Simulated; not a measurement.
## Run report: Pd (charge −0.5), single-point calculation

System: Pd (Im-3m, 1 atom in the cell, total charge −0.5).
Method: DFT PBE, scalar-relativistic, plane waves, PAW, no spin polarisation.

The structure derives from a Materials Project entry. Figures and captions count atoms from 1; the log counts them from 0 in places.

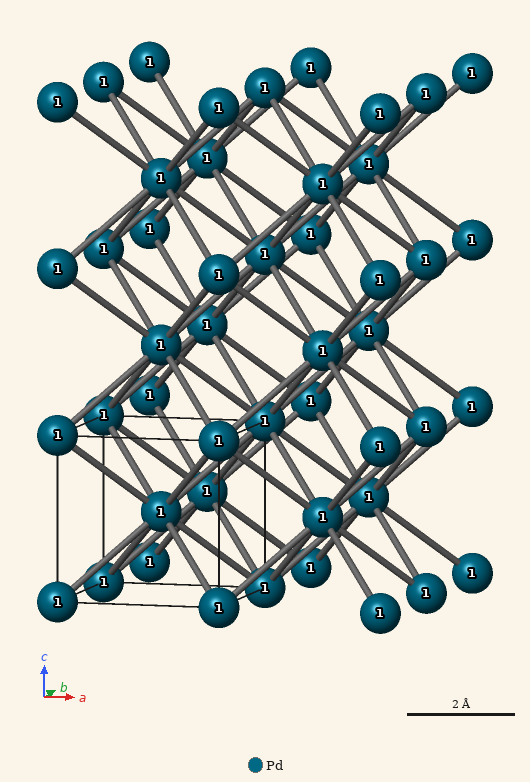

Fig. 1: The input geometry (ball-and-stick view of the cell 2 times as large as that of the calculation, set on its symmetry axes, repeated 2 × 2 × 3, seen slightly off an axis; atoms are numbered from 1 in the order of the input).

Input file:
```yaml
crystal:
  lattice:
    - [-1.572281, 1.572281, 1.572281]
    - [1.572281, -1.572281, 1.572281]
    - [1.572281, 1.572281, -1.572281]
  atoms:
    - { symbol: Pd, position: [0.0, 0.0, 0.0] }
total_charge: -0.5
basis:
  ecutwfc: 500
  fft_grid_basis: typed
kpoints:
  mp_grid: { grid: [16, 16, 16] }
hamiltonian:
  xc: pbe
  pseudopotentials: { kind: paw }
scf:
  occupations: { method: gaussian, width: 0.05 }
output:
  forces: true
  stress: true
  eigenvalues: true
  bader: true
  write_density: true
  volumetric_format: npy
```

Run on 1 thread of Arm Neoverse N1, 98 GiB of memory available, shared host.

Command:
```bash
dft run input.yaml --threads 1 --pin off --max-ram 2560MiB --backend cpu --events-out ev --progress --plain --runs-dir out
```

The program's output:
```
Engine: dft, aarch64-unknown-linux-gnu
Pseudopotentials: kind: paw
Pseudopotential: Pd, paw, valence charge 18, recommended cutoff 420 eV (normal), Pd.paw
Functional definition: PBE
  parameter kappa = 0.804
  parameter beta = 0.06672455060314922
  exchange = pbe_x(kappa = kappa, mu = beta*pi^2/3)
  correlation = pbe_c(beta = beta)
Crystal: 1 atoms, lattice volume = 15.547 Å³
Basis set: ecut = 500 eV, 381 PW (Γ), exchange–correlation on 40×40×40 points (8 copies of the dense FFT grid, shifted against one another)
Bands: 14, of which v1, the nominal top of the filled ones, is band 9 counted from 1 (8 counted from 0)
Symmetry: 48 space group operations
Space group: Im-3m (ITA 229), of the structure as read, at distance tolerance 2.5e-5 Å
k-points: 145 of 4096
Non-local potential: Pd, projectors of the file, l = 0: 2, l = 1: 2, l = 2: 2, l = 3: 1
PAW form: soft (Blöchl's): semilocal exchange-correlation on the pseudo side does not see the compensation charge
PAW one-centre angular grid: Pd, 590 points (default); XC on 64 Gauss nodes
Initial density: superposition of atomic densities (neutral atoms scaled as one to the charged cell's electrons: chi_scale 0, normalization atom), corrected by the library's trained network
Initial wavefunctions: pseudopotential atomic-orbital guess
Functional: x = pbe(κ = 0.804, μ = 0.2195149727645171), c = pbe(β = 0.06672455060314922)
SCF iter   1: F=—  HF=-6964.286176 eV  |F-HF|=—  |Δ(HF+E_count)|=         —  Δρ=1.52e-1  dr2=3.21e0  ethr=1.77e-3  ⟨swp⟩=5.2  Hψ=11356  notcnv=0
preconditioner: auto → none  [metal: Δε(μ)=0.035 eV  Ē_g=15.239 eV  σ=0.050 eV  W_gap=0.38  n_scr=0 (ndim 8)  ℏωp=30.5 eV  f_vac=0.000  D(μ)=0.92/eV (n_scr^D=12)]
SCF iter   2: F=—  HF=-6963.650284 eV  |F-HF|=—  |Δ(HF+E_count)|=   6.36e-1  Δρ=8.33e-2  dr2=9.59e-1  ethr=1.77e-3  ⟨swp⟩=3.0  Hψ=5713  notcnv=0  defer=93
SCF iter   3: F=—  HF=-6963.388379 eV  |F-HF|=—  |Δ(HF+E_count)|=   2.62e-1  Δρ=9.43e-3  dr2=2.42e-3  ethr=1.77e-3  ⟨swp⟩=2.9  Hψ=4864  notcnv=0  defer=102
SCF iter   4: F=—  HF=-6963.401578 eV  |F-HF|=—  |Δ(HF+E_count)|=   1.32e-2  Δρ=1.96e-3  dr2=2.78e-4  ethr=1.31e-5  ⟨swp⟩=2.0  Hψ=3695  notcnv=0  defer=102
SCF iter   5: F=—  HF=-6963.401502 eV  |F-HF|=—  |Δ(HF+E_count)|=   7.65e-5  Δρ=3.38e-4  dr2=5.34e-6  ethr=1.50e-6  ⟨swp⟩=2.5  Hψ=3002  notcnv=0  defer=102
SCF iter   6: F=—  HF=-6963.401496 eV  |F-HF|=—  |Δ(HF+E_count)|=   6.09e-6  Δρ=1.48e-5  dr2=7.05e-9  ethr=5.41e-10  ⟨swp⟩=6.6  Hψ=10425  notcnv=0
SCF iter   7: F=-6963.401496 eV  HF=-6963.401496 eV  |F-HF|=3.00e-11  |Δ(HF+E_count)|=   3.06e-9  Δρ=1.26e-6  dr2=4.23e-11  ethr=3.81e-11  ⟨swp⟩=1.0  Hψ=5881  notcnv=0
SCF 1 converged in 7 iterations: F = -6963.401496 eV  dr2 = 4.23e-11
  greatest PAW one-centre occupation: 1.000 electrons in one spin orbital (limit 2), on the Pd atom at site 0 (counted from 0), in its partial waves of l = 0
```

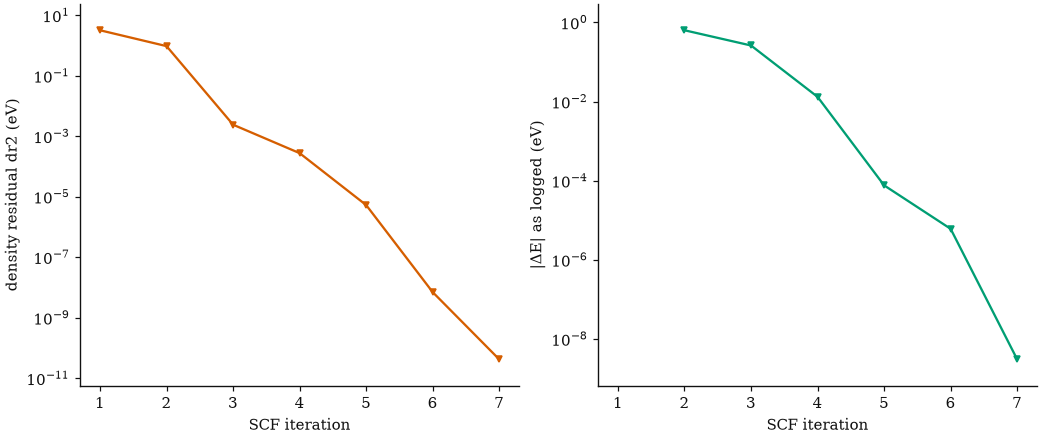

Fig. 2: Convergence of the self-consistent field: density residual dr2 and size of the energy change against the SCF iteration. The residual falls at every step.

```
SCF converged after 7 iterations
Free energy (F): -6963.401496 eV
Harris-Foulkes:  -6963.401496 eV  (|F-HF|=3.00e-11)
Internal energy: -6963.400545 eV  (E = F + TS)
E sigma→0 (E₀):  -6963.401020 eV
Entropy (-TS):   -0.000951 eV (-0.951 meV/atom)
Fermi energy:    19.190252 eV
--- Per-component energies (eV) ---
  E_band       = -141.304482
  E_kinetic    = 526.349026
  E_local      = -1830.990106  (includes V_loc(G=0)·N_el)
  E_nonlocal   = 221.149148
  E_hartree    = 747.805880
  E_xc         = -174.252207
  E_vxc        = -218.954032  (∫ρ·V_xc dr)
  E_paw        = -3753.755803  (= ΣΔE_a)
  E_vpaw       = -334.470518  (= ΣTr[D̂ρ^β])
  E_aug_tail   = 0.000116  (compensation charges beyond the density's cutoff)
  E_ewald      = -2699.706598
  E_smearing   = -0.000951  (= −TS)
  E_closure    = -0.000000  (closes the sum)
  E_deformation_potential = -11.457489  (in the stress; not in F)
  Σ components = -6963.401496   (vs F -6963.401496, Δ=0.00e0)
--- Forces (eV/Å), atoms counted from 1 ---
  atom   1  Pd    -0.00000000     0.00000000    -0.00000000
  max |Σ_I F_I| component: 5.14e-32 eV/Å
--- Stress (GPa, compression-positive) ---
       11.853309      -0.000000       0.000000
        0.000000      11.853309      -0.000000
       -0.000000       0.000000      11.853309
  P = ⅓ Tr σ = 11.8533 GPa (118.533 kbar)
--- Band table (eV; the first three rows and the last of 145) ---
  k-point 0: bands = ["-64.8511", "-30.4326", "-30.4326", "-30.4326", "11.3167", "15.9852", "15.9852", "15.9852", "17.8623", "17.8623", "37.0839", "37.0839", "37.0839", "45.2368"]
  k-point 1: bands = ["-64.8493", "-30.4468", "-30.4375", "-30.4325", "11.4614", "15.9346", "15.9849", "16.0878", "17.8027", "17.8662", "37.0030", "37.1071", "37.2571", "43.8431"]
  k-point 2: bands = ["-64.8440", "-30.4871", "-30.4514", "-30.4323", "11.8785", "15.7935", "15.9757", "16.3882", "17.6683", "17.8794", "36.5461", "37.0243", "37.7533", "42.5312"]
  k-point 144: bands = ["-64.7644", "-30.7026", "-30.7026", "-30.7026", "13.6597", "13.6597", "19.0439", "19.0439", "19.0439", "27.1816", "27.1816", "27.1816", "35.0334", "35.3936"]
--- Bader charges: 1 site ---
  site symbol  charge [e]  shift [e]
     0     Pd     -0.5000     0.0000
  estimated error of the sums over rays = 2.2e-7 e
```

Results in brief:

| quantity | value |
| --- | --- |
| outcome | converged |
| space group (tolerance 0.01 Å) | Im-3m (229) |
| electrons treated | 18.500 |
| free energy | −6963.4015 eV |
| Fermi energy | 19.190 eV |
| gap on the k-point mesh | none (metallic) |
| pressure | 11.85 GPa |
| largest force (length of the vector) | under 0.001 eV/Å |
| wall time | 13 s |
| peak memory | 0.29 GiB |
